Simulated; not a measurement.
# CrCuO₂: spin-wave dispersion

CrCuO₂, trigonal, space group R3̄m (No. 166), with a = 2.973 Å and c = 17.100 Å. Magnons computed with PBEsol with a Hubbard term (U − J = 3.5 eV on Cr and 6.0 eV on Cu, a chosen value on which the result depends), from exchange couplings between the atomic moments.

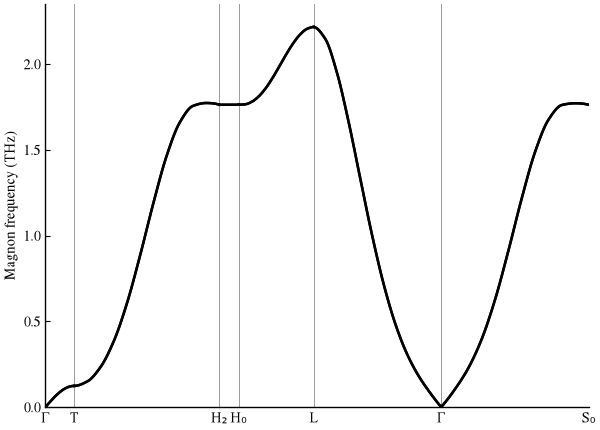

The order computed is antiferromagnetic, with moments of 2.48 μB on Cr. Of the magnetic orders that were compared for this material it has the lowest energy; the real crystal may still order differently. Two branches, one for each magnetic atom of the cell and coinciding, reach up to 2.22 THz, at L. From Γ towards T the energy starts out roughly in proportion to the wavevector, as it should in an antiferromagnet. The path runs in the Brillouin zone of the magnetic cell, which is smaller than that of the crystal. The calculation knows no magnetic anisotropy, which would open a small gap at Γ.

Run time: 6.2 min on 4 threads of Intel Xeon 6975P-C (Granite Rapids), shared host (SCF, exchange couplings and bands, from a saved state, PBEsol+U, spin-polarised, CrCuO2, 8 atoms, k-mesh 5×10×10, cutoff 420 eV). The earlier runs whose files it reads are not counted.
